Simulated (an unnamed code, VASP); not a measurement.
## Al2O3 (Corundum): VASP beside the unnamed code

Aim: how closely do two programs agree when they are given the same cell, functional and k mesh? The cell comes out of the VASP series on this material, whose earlier steps may have relaxed, scaled or displaced it; both programs get it as it stands.

Method: plane waves, with VASP 6.6.1 beside it; relaxation of cell and atoms at LDA and zone-centre phonons at LDA, in the unnamed code.

### Step 1. The structure

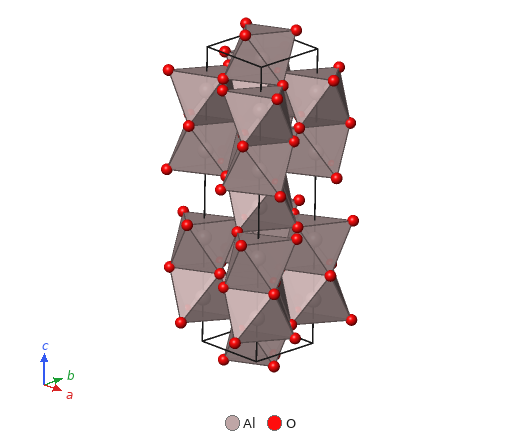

The cell as given, slightly off an axis (aluminium light grey, oxygen red). This picture shows the conventional cell, with its axes. Some periodic images of atoms are drawn too.

### Step 2. The unnamed code: relaxation of cell and atoms, LDA

The unnamed code runs on its default PAW (the set named soft_2) files.

The relaxed volume is the usual yardstick between codes: its relative difference is about their pressure difference at one cell divided by the bulk modulus.

The input, input.yaml:

```yaml
crystal:
  lattice:
    - [2.3675317589, 1.3668950983, 4.3008745291]
    - [-2.3675317589, 1.3668950983, 4.3008745291]
    - [0.0, -2.7337901966, 4.3008745291]
  atoms:
    - { symbol: Al, position: [0.1479949731, 0.1479949731, 0.1479949731] }
    - { symbol: Al, position: [0.3520050269, 0.3520050269, 0.3520050269] }
    - { symbol: Al, position: [0.8520050269, 0.8520050269, 0.8520050269] }
    - { symbol: Al, position: [0.6479949731, 0.6479949731, 0.6479949731] }
    - { symbol: O, position: [0.9442605397, 0.25, 0.5557394603] }
    - { symbol: O, position: [0.5557394603, 0.9442605397, 0.25] }
    - { symbol: O, position: [0.25, 0.5557394603, 0.9442605397] }
    - { symbol: O, position: [0.0557394603, 0.75, 0.4442605397] }
    - { symbol: O, position: [0.4442605397, 0.0557394603, 0.75] }
    - { symbol: O, position: [0.75, 0.4442605397, 0.0557394603] }
hamiltonian:
  xc: lda
  pseudopotentials: { kind: paw }
kpoints:
  mp_grid: { grid: [6, 6, 6] }
scf:
  occupations: { method: gaussian, width: 0.03 }
relax:
  f_tol: 0.01
  max_steps: 60
  cell: { stress_tol: 0.05 }
output:
  forces: true
  stress: true
```

Run with:

```bash
> dft run input.yaml --threads 4 --pin off --max-ram 9216MiB --backend cpu --events-out ev --progress --plain --runs-dir out
```

Numbers of over 12 decimals in the logs are rounded to 6 here.

What it wrote:

```text
Engine: dft, x86_64-unknown-linux-gnu
Pseudopotentials: kind: paw
Pseudopotential: Al, paw, valence charge 3, recommended cutoff 420 eV (normal), Al.paw
Pseudopotential: O, paw, valence charge 6, recommended cutoff 420 eV (normal), O.paw
Functional definition: SPW92
  exchange = slater_x
  correlation = pw_c
Crystal: 10 atoms, lattice volume = 83.510 Å³
Basis set: ecut = 420 eV, 1593 PW (Γ)
Bands: 34, of which v1, the nominal top of the filled ones, is band 24 counted from 1 (23 counted from 0)
Symmetry: 12 space group operations
Space group: R-3c (ITA 167), of the structure as read, at distance tolerance 4.4e-5 Å
k-points: 32 of 216
Non-local potential: Al, projectors of the file, l = 0: 2, l = 1: 2, l = 2: 1
Non-local potential: O, projectors of the file, l = 0: 2, l = 1: 2, l = 2: 1
PAW form: soft (Blöchl's): semilocal exchange-correlation on the pseudo side does not see the compensation charge
PAW frozen core: Al, regenerated for the run's functional, and the local potential with it (the file was generated under x = pbe(κ = 0.804, μ = 0.219515), c = pbe(β = 0.066725))
PAW frozen core: O, regenerated for the run's functional, and the local potential with it (the file was generated under x = pbe(κ = 0.804, μ = 0.219515), c = pbe(β = 0.066725))
PAW one-centre angular grid: Al, 110 points (default); XC on 64 Gauss nodes
PAW one-centre angular grid: O, 110 points (default); XC on 64 Gauss nodes
Initial density: superposition of atomic densities (neutral atoms: chi_scale 0, normalization atom), corrected by the library's trained network
Initial wavefunctions: pseudopotential atomic-orbital guess
Functional: x = slater, c = lda
SCF iter   1: F=—  HF=-5399.923423 eV  |F-HF|=—  |Δ(HF+E_count)|=         —  Δρ=1.74e-2  dr2=2.15e-1  ethr=1.77e-3  ⟨swp⟩=7.6  Hψ=5817  notcnv=0  defer=15
preconditioner: auto → Resta (q_TF=auto, 2.488 Å⁻¹)  ε∞=3.6  [insulator: Δε(μ)=6.247 eV  Ē_g=17.416 eV  σ=0.030 eV  W_gap=1.00  n_scr=20 (ndim 8)  ℏωp=28.2 eV  f_vac=0.000  D(μ)=0.00/eV (n_scr^D=0)  ε∞_Penn≈3.6]
SCF iter   2: F=—  HF=-5399.857912 eV  |F-HF|=—  |Δ(HF+E_count)|=   6.55e-2  Δρ=3.98e-3  dr2=5.30e-3  ethr=4.48e-4  ⟨swp⟩=2.5  Hψ=2114  notcnv=0  defer=122
SCF iter   3: F=—  HF=-5399.856438 eV  |F-HF|=—  |Δ(HF+E_count)|=   1.47e-3  Δρ=1.96e-3  dr2=1.61e-3  ethr=1.10e-5  ⟨swp⟩=1.6  Hψ=1058  notcnv=0  defer=122
SCF iter   4: F=—  HF=-5399.855842 eV  |F-HF|=—  |Δ(HF+E_count)|=   5.96e-4  Δρ=1.28e-4  dr2=8.69e-6  ethr=3.34e-6  ⟨swp⟩=2.0  Hψ=1550  notcnv=0  defer=122
SCF iter   5: F=—  HF=-5399.855839 eV  |F-HF|=—  |Δ(HF+E_count)|=   2.95e-6  Δρ=1.80e-5  dr2=1.89e-7  ethr=1.81e-8  ⟨swp⟩=2.1  Hψ=1633  notcnv=0  defer=122
SCF iter   6: F=-5399.855839 eV  HF=-5399.855839 eV  |F-HF|=1.18e-9  |Δ(HF+E_count)|=   5.06e-9  Δρ=2.24e-6  dr2=4.34e-9  ethr=2.08e-10  ⟨swp⟩=4.0  Hψ=3320  notcnv=0
SCF 1 converged in 6 iterations: F = -5399.855839 eV  dr2 = 4.34e-9
  greatest PAW one-centre occupation: 0.854 electrons in one spin orbital (limit 2), on the O atom at site 9 (counted from 0), in its partial waves of l = 0
relax step   1: F+E_penalty+E_count = -5399.85583929 eV  Δ(F+E_penalty+E_count) = +0.000e0 eV  max|allowed force component| = 1.106e-2 eV/Å  Δτ_max = 0.0000 Å  P = -0.863 GPa  Ω = 83.510 Å³  (6 SCF iters, dr2 threshold 1.00e-7 eV, accepted)
[...]
relax step   2: F+E_penalty+E_count = -5399.85723319 eV  Δ(F+E_penalty+E_count) = -1.394e-3 eV  max|allowed force component| = 8.297e-3 eV/Å  Δτ_max = 0.0001 Å  P = -0.489 GPa  Ω = 83.393 Å³  energy of the carried Pulay correction = +8.823e-4 eV  (3 SCF iters, dr2 threshold 1.00e-6 eV, accepted)
[...]
relax step   3: F+E_penalty+E_count = -5399.85864480 eV  Δ(F+E_penalty+E_count) = -1.412e-3 eV  max|allowed force component| = 1.879e-3 eV/Å  Δτ_max = 0.0004 Å  P = +0.014 GPa  Ω = 83.238 Å³  energy of the carried Pulay correction = +2.049e-3 eV  (4 SCF iters, dr2 threshold 6.87e-7 eV, accepted)
[...]
relax step   4: F+E_penalty+E_count = -5399.85628052 eV  Δ(F+E_penalty+E_count) = +2.364e-3 eV  max|allowed force component| = 1.913e-3 eV/Å  Δτ_max = 0.0000 Å  P = -0.029 GPa  Ω = 83.238 Å³  stress off target by 4.79e-2 GPa  SCF on the basis re-selected at this cell (its energy is not comparable with the rows above)  (5 SCF iters)
basis re-selected at this cell: Δ(F+E_penalty+E_count) = +2.364e-3 eV, ΔP = -0.044 GPa vs the last step (what re-selecting the basis moved, of the pressure what is left beyond the Pulay correction that the steps carried, after the strain that the cell walked since its last selection, with what the two solves' SCF thresholds leave and, on support functions, any second-order correction that the steps lacked; it is no m [...]
SCF converged after 5 iterations
Free energy (F): -5399.856281 eV
Harris-Foulkes:  -5399.856281 eV  (|F-HF|=9.09e-13)
Internal energy: -5399.856281 eV  (E = F + TS)
E sigma→0 (E₀):  -5399.856281 eV
Fermi energy:    10.882632 eV
--- Per-component energies (eV) ---
  E_band       = 62.462548
  E_kinetic    = 1180.605854
  E_local      = -1959.386354  (includes V_loc(G=0)·N_el)
  E_nonlocal   = 339.393385
  E_hartree    = 718.931044
  E_xc         = -605.221364
  E_vxc        = -693.435306  (∫ρ·V_xc dr)
  E_paw        = -2661.148253  (= ΣΔE_a)
  E_vpaw       = -242.592608  (= ΣTr[D̂ρ^β])
  E_aug_tail   = 0.015532  (compensation charges beyond the density's cutoff)
  E_ewald      = -2413.850518
  E_core_change = 0.804395  (= ΣΔE_core)
  E_smearing   = -0.000000  (= −TS)
  E_closure    = 0.000000  (closes the sum)
  Σ components = -5399.856281   (vs F -5399.856281, Δ=0.00e0)
--- Forces (eV/Å), atoms counted from 1 ---
  atom   1  Al     0.00000000    -0.00000000    -0.00191300
  atom   2  Al     0.00000000    -0.00000000     0.00191300
  atom   3  Al    -0.00000000     0.00000000     0.00191300
  atom   4  Al    -0.00000000     0.00000000    -0.00191300
  atom   5  O     -0.00049265    -0.00085329     0.00000000
  atom   6  O      0.00098529     0.00000000     0.00000000
  atom   7  O     -0.00049265     0.00085329     0.00000000
  atom   8  O      0.00049265     0.00085329    -0.00000000
  atom   9  O     -0.00098529    -0.00000000    -0.00000000
  atom  10  O      0.00049265    -0.00085329    -0.00000000
  max |Σ_I F_I| component: 6.40e-18 eV/Å
--- Stress (GPa, compression-positive) ---
       -0.047909      -0.000000       0.000000
       -0.000000      -0.047909      -0.000000
        0.000000      -0.000000       0.007628
  P = ⅓ Tr σ = -0.0294 GPa (-0.294 kbar)
--- Relaxed structure (3 steps of the walk, 3 accepted, 1 SCFs on fresh bases) ---
  F+E_penalty+E_count = -5399.85628052 eV   max|allowed force component| = 1.913e-3 eV/Å   (the final SCF, on the basis selected at the relaxed cell)
  cell:  # Å, volume = 83.2375 Å³
    - [2.364742, 1.365285, 4.296956]
    - [-2.364742, 1.365285, 4.296956]
    - [0, -2.730569, 4.296956]
  atoms:
    - { symbol: Al, position: [0.147979, 0.147979, 0.147979] }
    - { symbol: Al, position: [0.352021, 0.352021, 0.352021] }
    - { symbol: Al, position: [0.852021, 0.852021, 0.852021] }
    - { symbol: Al, position: [0.647979, 0.647979, 0.647979] }
    - { symbol: O, position: [0.944150, 0.250000, 0.555850] }
    - { symbol: O, position: [0.555850, 0.944150, 0.250000] }
    - { symbol: O, position: [0.250000, 0.555850, 0.944150] }
    - { symbol: O, position: [0.055850, 0.75, 0.444150] }
    - { symbol: O, position: [0.444150, 0.055850, 0.75] }
    - { symbol: O, position: [0.75, 0.444150, 0.055850] }
```

Elapsed: 2.7 s, on 4 threads of Intel Xeon 6975P-C (Granite Rapids), shared host; peak memory 0.44 GiB; 8.4 s of CPU time.

(Part 1 of 2 ends here.)

[Lines on the potential files, build, host, timing and source positions are cut from VASP's logs without a mark.]

[Logs are printed without paths, hosts, clocks, repeated set-up lines and the standing remarks that a program may print on its own settings, such as how far it seeks lower states.]

[Hosts, paths, dates, database ids (printed as entryN), source tags and the programs' standing remarks are cut or masked in the printed files.]
